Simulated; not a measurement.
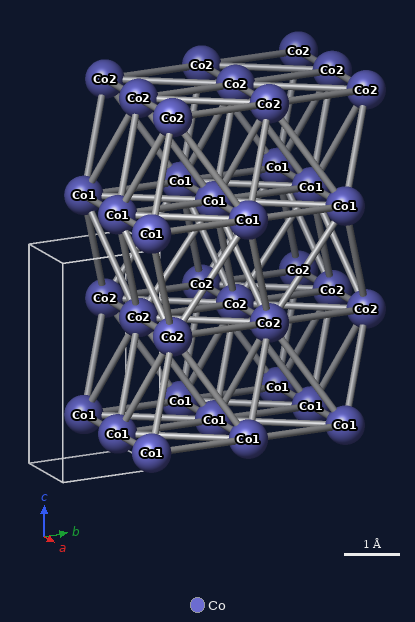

*The input geometry (ball-and-stick view of the cell of the calculation, repeated 3 × 3 × 2, seen slightly off an axis; atoms are numbered from 1 in the order of the input).*

# Co: single-point calculation

System: Co (P-3m1, 2 atoms in the cell).
Method: DFT r2SCAN, scalar-relativistic, plane waves, PAW, spin-polarised.

The structure derives from a Materials Project entry. Figures and captions count atoms from 1; the log counts them from 0 in places.

## Input file
```yaml
crystal:
  lattice:
    - [2.4873648738, 0.0, 0.0]
    - [-1.2436824369, 2.1541211692, 0.0]
    - [0.0, 0.0, 4.0632895034]
  atoms:
    - { symbol: Co, position: [0.6666666667, 0.3333333333, 0.259861], spin: 2.09 }
    - { symbol: Co, position: [0.3333333333, 0.6666666667, 0.740139], spin: 2.09 }
basis:
  ecutwfc: 500
kpoints:
  mp_grid: { grid: [24, 24, 12] }
hamiltonian:
  xc: r2scan
scf:
  occupations: { method: gaussian, width: 0.15 }
output:
  forces: true
  stress: true
  eigenvalues: true
  populations: true
magnetization:
  spin_polarized: true
```

Machine: 1 thread of Intel Xeon @ 2.50GHz (Skylake/Cascade Lake), 189 GiB of memory available, shared host.

Launched with:
```bash
dft run input.yaml --threads 1 --pin off --max-ram 2560MiB --backend cpu --events-out ev --progress --plain --runs-dir out
```

## What the program printed
```
Engine: dft, x86_64-unknown-linux-gnu
Pseudopotentials: kind: paw
Pseudopotential: Co, paw, valence charge 17, recommended cutoff 500 eV (meta_gga), Co.paw
Functional definition: r2SCAN
  parameter k0 = 0.174
  parameter k1 = 0.065
  parameter a1 = 4.9479
  exchange = r2scan_x(k0 = k0, k1 = k1, a1 = a1)
  correlation = r2scan_c
Crystal: 2 atoms, lattice volume = 21.771 Å³
Basis set: ecut = 500 eV, 549 PW (Γ), exchange–correlation on 80×80×120 points (64 copies of the dense FFT grid, shifted against one another)
Bands: 24, of which v1, the nominal top of the filled ones, is band 17 counted from 1 (16 counted from 0)
Symmetry: 12 space group operations
Space group: P-3m1 (ITA 164), of the structure as read, at distance tolerance 2.8e-5 Å
Magnetic group: BNS 164.85 (UNI 1315), of the structure as read, at distance tolerance 2.8e-5 Å
k-points: 667 of 6912
Non-local potential: Co, projectors of the file, l = 0: 3, l = 1: 2, l = 2: 3, l = 3: 1
PAW form: soft (Blöchl's): semilocal exchange-correlation on the pseudo side does not see the compensation charge
PAW frozen core: Co, regenerated for the run's functional (the file was generated under x = pbe(κ = 0.804, μ = 0.2195149727645171), c = pbe(β = 0.06672455060314922))
PAW one-centre angular grid: Co, 590 points (default); XC on 160 Gauss nodes
Initial density: superposition of atomic densities (chi_scale 0.1, normalization cell)
Starting moments: Σ|m| = 4.18 μB on 2 of 2 sites
Initial wavefunctions: pseudopotential atomic-orbital guess
Functional: x = r2scan, c = r2scan; τ floored in thin density (d = 2e-4 eV/Å³)
SCF iter   1: F=—  HF=-10262.161919 eV  |F-HF|=—  |Δ(HF+E_count)|=         —  Δρ=1.01e-1 (↑2.47e-2 ↓1.01e-1)  dr2=2.01e0  dr2_τ=1.73e-2  dr2_m=3.14e-1  M=3.878 μB ∫|m|=4.126 μB  β_m=1.00  ethr=3.10e-3  ⟨swp⟩=5.1  Hψ=118199  notcnv=0
Mixer restart at iter 1: flushing history
preconditioner: auto → none  [metal: Δε(μ)=0.002 eV  Ē_g=11.139 eV  σ=0.150 eV  W_gap=0.01  n_scr=8 (ndim 8)  ℏωp=33.8 eV  f_vac=0.000  D(μ)=1.47/eV (n_scr^D=22)  sad-step TF]
SCF iter   2: F=—  HF=-10261.787401 eV  |F-HF|=—  |Δ(HF+E_count)|=   3.75e-1  Δρ=2.39e-2 (↑9.19e-3 ↓2.39e-2)  dr2=1.57e-1  dr2_τ=1.71e-2  dr2_m=2.40e-2  M=3.772 μB ∫|m|=4.270 μB  β_m=1.00  ethr=3.10e-3  ⟨swp⟩=2.2  Hψ=56577  notcnv=0  defer=2533  κ⁻¹=1.0e0(r=1)
SCF iter   3: F=—  HF=-10262.318136 eV  |F-HF|=—  |Δ(HF+E_count)|=         —  Δρ=9.75e-3 (↑6.62e-3 ↓9.75e-3)  dr2=1.62e-2  dr2_τ=9.05e-4  dr2_m=1.16e-3  M=3.687 μB ∫|m|=4.303 μB  β_m=1.00  ethr=4.61e-4  ⟨swp⟩=2.1  Hψ=44753  notcnv=0  defer=2552
Mixer restart at iter 3: flushing history
SCF iter   4: F=—  HF=-10262.618949 eV  |F-HF|=—  |Δ(HF+E_count)|=   3.01e-1  Δρ=8.66e-3 (↑5.45e-3 ↓8.66e-3)  dr2=1.34e-2  dr2_τ=4.89e-4  dr2_m=7.65e-4  M=3.653 μB ∫|m|=4.285 μB  β_m=1.00  ethr=4.76e-5  ⟨swp⟩=2.5  Hψ=59379  notcnv=0  defer=2472  κ⁻¹=1.0e0(r=1)
SCF iter   5: F=—  HF=-10262.784823 eV  |F-HF|=—  |Δ(HF+E_count)|=   1.66e-1  Δρ=7.23e-3 (↑4.27e-3 ↓7.23e-3)  dr2=1.05e-2  dr2_τ=3.29e-4  dr2_m=5.48e-4  M=3.633 μB ∫|m|=4.271 μB  β_m=1.00  ethr=3.94e-5  ⟨swp⟩=2.0  Hψ=52028  notcnv=0  defer=2475  κ⁻¹=6.5e-2(r=2)
SCF iter   6: F=—  HF=-10263.032879 eV  |F-HF|=—  |Δ(HF+E_count)|=   2.48e-1  Δρ=3.28e-3 (↑2.14e-3 ↓3.28e-3)  dr2=3.58e-3  dr2_τ=1.90e-5  dr2_m=7.65e-5  M=3.588 μB ∫|m|=4.225 μB  β_m=1.00  ethr=3.08e-5  ⟨swp⟩=2.0  Hψ=62102  notcnv=0  defer=2474  κ⁻¹=5.2e-3(r=3)
SCF iter   7: F=—  HF=-10263.054006 eV  |F-HF|=—  |Δ(HF+E_count)|=   2.11e-2  Δρ=1.74e-3 (↑1.08e-3 ↓1.74e-3)  dr2=8.20e-4  dr2_τ=7.77e-6  dr2_m=2.86e-5  M=3.578 μB ∫|m|=4.209 μB  β_m=1.00  ethr=1.05e-5  ⟨swp⟩=2.2  Hψ=54615  notcnv=0  defer=2395  κ⁻¹=3.7e-3(r=4)
SCF iter   8: F=—  HF=-10263.058223 eV  |F-HF|=—  |Δ(HF+E_count)|=   4.22e-3  Δρ=8.65e-4 (↑6.59e-4 ↓8.65e-4)  dr2=1.94e-4  dr2_τ=2.79e-6  dr2_m=3.74e-6  M=3.566 μB ∫|m|=4.192 μB  β_m=1.00  ethr=2.41e-6  ⟨swp⟩=2.0  Hψ=55612  notcnv=0  defer=2395  κ⁻¹=3.9e-4(r=5)
SCF iter   9: F=—  HF=-10263.058996 eV  |F-HF|=—  |Δ(HF+E_count)|=   7.74e-4  Δρ=6.50e-4 (↑4.59e-4 ↓6.50e-4)  dr2=6.87e-5  dr2_τ=1.20e-6  dr2_m=2.60e-6  M=3.569 μB ∫|m|=4.195 μB  β_m=1.00  ethr=5.70e-7  ⟨swp⟩=2.0  Hψ=50342  notcnv=0  defer=2393  κ⁻¹=1.0e-4(r=6)
SCF iter  10: F=—  HF=-10263.059450 eV  |F-HF|=—  |Δ(HF+E_count)|=   4.53e-4  Δρ=2.23e-4 (↑1.65e-4 ↓2.23e-4)  dr2=4.42e-6  dr2_τ=3.38e-7  dr2_m=7.65e-7  M=3.571 μB ∫|m|=4.195 μB  β_m=1.00  ethr=2.02e-7  ⟨swp⟩=2.0  Hψ=54831  notcnv=0  defer=2393  κ⁻¹=4.2e-5(r=7)
SCF iter  11: F=—  HF=-10263.059448 eV  |F-HF|=—  |Δ(HF+E_count)|=   2.12e-6  Δρ=7.10e-5 (↑7.10e-5 ↓5.85e-5)  dr2=4.34e-7  dr2_τ=8.25e-8  dr2_m=3.85e-7  M=3.571 μB ∫|m|=4.194 μB  β_m=1.00  ethr=1.30e-8  ⟨swp⟩=2.1  Hψ=55235  notcnv=0  defer=2391  κ⁻¹=4.1e-5(r=8)
SCF iter  12: F=—  HF=-10263.059495 eV  |F-HF|=—  |Δ(HF+E_count)|=   4.69e-5  Δρ=6.11e-5 (↑6.11e-5 ↓5.20e-5)  dr2=1.92e-7  dr2_τ=3.62e-8  dr2_m=4.30e-7  M=3.571 μB ∫|m|=4.194 μB  β_m=1.00  ethr=1.28e-9  ⟨swp⟩=2.0  Hψ=53834  notcnv=0  defer=2391  κ⁻¹=4.8e-6(r=8)
SCF iter  13: F=—  HF=-10263.059557 eV  |F-HF|=—  |Δ(HF+E_count)|=   6.29e-5  Δρ=3.54e-5 (↑3.54e-5 ↓9.63e-6)  dr2=1.09e-7  dr2_τ=5.13e-9  dr2_m=6.32e-8  M=3.572 μB ∫|m|=4.196 μB  β_m=1.00  ethr=5.64e-10  ⟨swp⟩=3.0  Hψ=67012  notcnv=0  defer=2391  κ⁻¹=8.5e-7(r=8)
SCF iter  14: F=—  HF=-10263.059562 eV  |F-HF|=—  |Δ(HF+E_count)|=   4.12e-6  Δρ=7.68e-6 (↑7.68e-6 ↓7.43e-6)  dr2=4.73e-9  dr2_τ=7.62e-10  dr2_m=5.56e-9  M=3.573 μB ∫|m|=4.196 μB  β_m=1.00  ethr=3.21e-10  ⟨swp⟩=2.4  Hψ=56846  notcnv=0  defer=2391  κ⁻¹=1.4e-6(r=8)
SCF iter  15: F=—  HF=-10263.059562 eV  |F-HF|=—  |Δ(HF+E_count)|=   5.63e-8  Δρ=4.65e-6 (↑3.00e-6 ↓4.65e-6)  dr2=2.72e-9  dr2_τ=1.21e-10  dr2_m=1.11e-9  M=3.573 μB ∫|m|=4.196 μB  β_m=1.00  ethr=1.39e-11  ⟨swp⟩=2.0  Hψ=55091  notcnv=0  defer=2391  κ⁻¹=4.0e-7(r=8)
SCF iter  16: F=—  HF=-10263.059562 eV  |F-HF|=—  |Δ(HF+E_count)|=   1.53e-7  Δρ=2.01e-6 (↑1.19e-6 ↓2.01e-6)  dr2=8.34e-10  dr2_τ=8.94e-12  dr2_m=4.81e-11  M=3.573 μB ∫|m|=4.196 μB  β_m=1.00  ethr=8.01e-12  ⟨swp⟩=2.6  Hψ=58102  notcnv=0  defer=2391  κ⁻¹=3.7e-6(r=8)
SCF iter  17: F=-10263.059562 eV  HF=-10263.059562 eV  |F-HF|=0.00e0  |Δ(HF+E_count)|=   8.88e-9  Δρ=1.63e-6 (↑9.38e-7 ↓1.63e-6)  dr2=7.28e-10  dr2_τ=5.75e-12  dr2_m=3.73e-11  M=3.573 μB ∫|m|=4.196 μB  ethr=2.45e-12  ⟨swp⟩=5.3  Hψ=112928  notcnv=0
SCF 1 converged in 17 iterations: F = -10263.059562 eV  dr2 = 7.28e-10
  greatest PAW one-centre occupation: 1.004 electrons in one spin orbital (limit 2), on the Co atom at site 1 (counted from 0), in its partial waves of l = 1
```

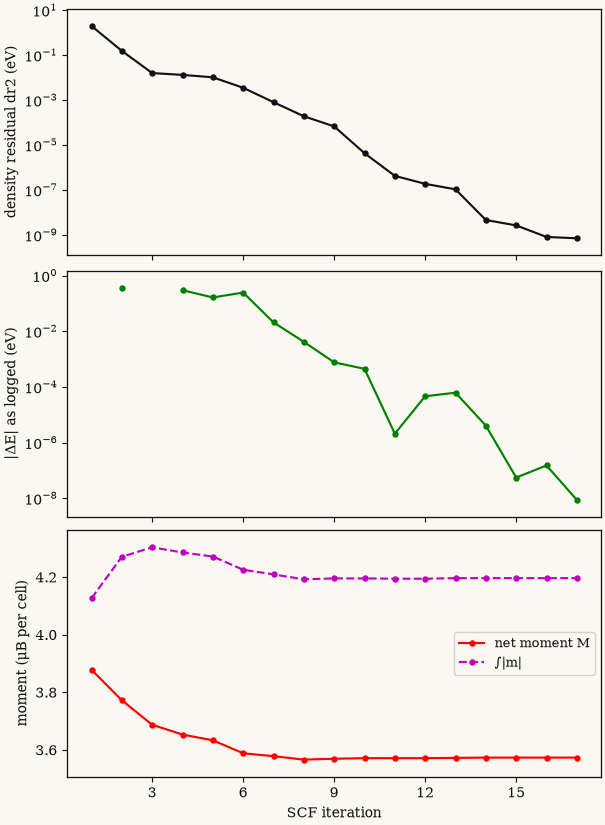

*Convergence of the self-consistent field: density residual dr2, size of the energy change and magnetic moment against the SCF iteration.*

The residual falls at every step. The net moment goes from 3.9 to 3.6 μB per cell.

```
the search or the solves at the SCF's close seem to have found levels that the self-consistency loop had missed (the run counts 1). By its estimate they hold under 1e-12 electrons; where the run keeps them, the occupations were computed again with them
this state was not tested for a lower state beside it, because the mixer in use, unlike msr1, does not test its closes by its own steps (another_mixer; see scf.mixing.algorithm and scf.lower_state_search)
SCF converged after 17 iterations
Magnetization: 3.5730 μB (18.7865 up, 15.2135 down)
Absolute magnetization: 4.1998 μB (∫|ρ↑−ρ↓|, with the PAW one-centre terms)
Spin contamination: 0.1393 ħ² per cell (⟨S²⟩ above its minimum at these occupations)
Per-site moments (μB) at R_I (Å): [(1.929420758685566, 0.9994691688402235), (1.9294207586855656, 0.9994691688402235)]
Free energy (F): -10263.059562 eV
Harris-Foulkes:  -10263.059562 eV  (|F-HF|=0.00e0)
Internal energy: -10263.048653 eV  (E = F + TS)
E sigma→0 (E₀):  -10263.054107 eV
Entropy (-TS):   -0.010909 eV (-5.455 meV/atom)
Fermi energy:    18.718423 eV
--- Per-component energies (eV) ---
  E_band       = -541.323234
  E_kinetic    = 907.721050
  E_local      = -5690.400284  (includes V_loc(G=0)·N_el)
  E_nonlocal   = 912.022492
  E_hartree    = 2386.897079
  E_xc         = -315.235418
  E_vxc        = -459.814117  (∫ρ·V_xc dr)
  E_paw        = -3047.302885  (= ΣΔE_a)
  E_vpaw       = -1014.078089  (= ΣTr[D̂ρ^β])
  E_aug_tail   = 0.000072  (compensation charges beyond the density's cutoff)
  E_vtau       = 29.428848  (kinetic-family band-sum trace: ∫τ·v_τ [+ j·A + Jᵃ·Aᵃ] dr)
  E_ewald      = -5416.160346
  E_core_change = -0.590412  (= ΣΔE_core)
  E_smearing   = -0.010909  (= −TS)
  E_closure    = 0.000000  (closes the sum)
  Σ components = -10263.059562   (vs F -10263.059562, Δ=0.00e0)
--- Forces (eV/Å), atoms counted from 1 ---
  atom   1  Co    -0.00000000     0.00000000    -0.18993084
  atom   2  Co     0.00000000    -0.00000000     0.18993084
  max |Σ_I F_I| component: 2.78e-17 eV/Å
--- Stress (GPa, compression-positive) ---
       -3.603396       0.000000      -0.000000
       -0.000000      -3.603396      -0.000000
       -0.000000      -0.000000      -3.232257
  P = ⅓ Tr σ = -3.4797 GPa (-34.797 kbar)
--- Band table (eV; the first three rows and the last of 1334) ---
  k-point 0 ↑: bands = ["-81.7299", "-81.6758", "-43.6790", "-43.3832", "-43.3832", "-43.3579", "-43.3362", "-43.3362", "9.2252", "12.8408", "15.2348", "15.2526", "15.2526", "15.5824", "15.5824", "15.9077", "15.9077", "17.0166", "17.0166", "18.2651", "24.5696", "41.1942", "43.6921", "43.6921"]
  k-point 1 ↑: bands = ["-81.7291", "-81.6766", "-43.6740", "-43.3825", "-43.3825", "-43.3631", "-43.3369", "-43.3369", "9.2965", "12.8332", "15.2173", "15.2330", "15.2330", "15.5658", "15.5658", "15.9485", "15.9485", "17.0137", "17.0137", "17.9389", "25.0294", "41.1718", "43.6298", "43.7563"]
  k-point 2 ↑: bands = ["-81.7267", "-81.6789", "-43.6592", "-43.3805", "-43.3805", "-43.3783", "-43.3389", "-43.3389", "9.5084", "12.7986", "15.1671", "15.1906", "15.1906", "15.5191", "15.5191", "16.0537", "16.0537", "17.0026", "17.0026", "17.1851", "26.1942", "41.0120", "42.1688", "43.7965"]
  k-point 666 ↓: bands = ["-78.5668", "-78.5668", "-40.5644", "-40.5644", "-40.5028", "-40.4666", "-40.3334", "-40.3334", "15.7664", "15.9459", "15.9524", "15.9524", "16.7916", "16.7916", "18.2271", "19.0694", "19.9514", "19.9514", "25.0128", "25.0128", "26.7350", "26.7994", "29.2500", "29.2500"]
--- Löwdin populations: 2 sites ---
  site symbol       q [e]    m [muB]
     0     Co     16.7570     1.8980
     1     Co     16.7570     1.8980
  spilling = 0.014294 (of n_electrons = 34.000000)
```

## File populations.tsv
```
# site	symbol	l	j	q_up	q_dn
# orbitals = lowdin
# n_electrons = 34.000000
# spilling = 0.014294
0	Co	0_3S	-	0.993566	0.993966
0	Co	0_4S	-	0.471884	0.517950
0	Co	1_3P	-	2.998871	2.998783
0	Co	2_3D	-	4.863164	2.918823
1	Co	0_3S	-	0.993566	0.993966
1	Co	0_4S	-	0.471884	0.517950
1	Co	1_3P	-	2.998871	2.998783
1	Co	2_3D	-	4.863164	2.918823
```

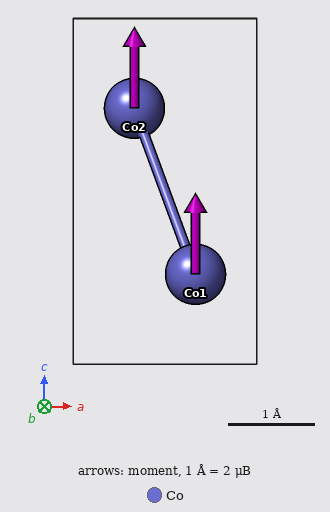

*Magnetic moments of the sites as pink arrows (ball-and-stick view of the cell of the calculation, along the b axis; atoms are numbered from 1 in the order of the input); small moments hardly show. The run is collinear, so the axis drawn is arbitrary.*

Site moments: Co1, Co2 (1.93 μB). They are counted near the atoms and needn't add up to the moment of the cell.

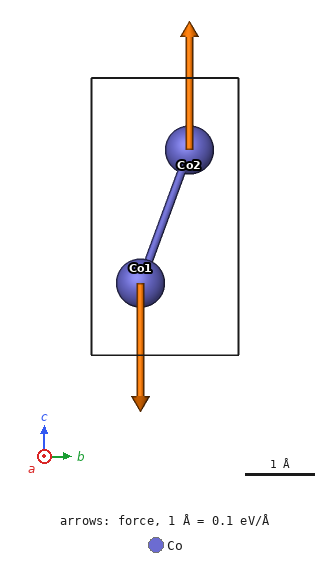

*Forces on the atoms as orange arrows (ball-and-stick view of the cell of the calculation, along the a axis; atoms are numbered from 1 in the order of the input).*

The largest act on Co1, Co2 (0.19 eV/Å). The geometry is not a stationary point of this energy.

## Key numbers

```csv
quantity,value
outcome,converged
space group (tolerance 0.01 Å),P-3m1 (164)
electrons treated,34
free energy,−10263.0596 eV
Fermi energy,18.718 eV
gap on the k-point mesh,none (metallic)
net moment of the cell,3.57 μB
integrated absolute moment,4.20 μB
pressure,−3.48 GPa
largest force (length of the vector),0.190 eV/Å
wall time,5.2 min
peak memory,0.94 GiB
```

## Remarks

The electronic state found may not be the lowest one. Warnings of the run: the state was not tested for a lower one.
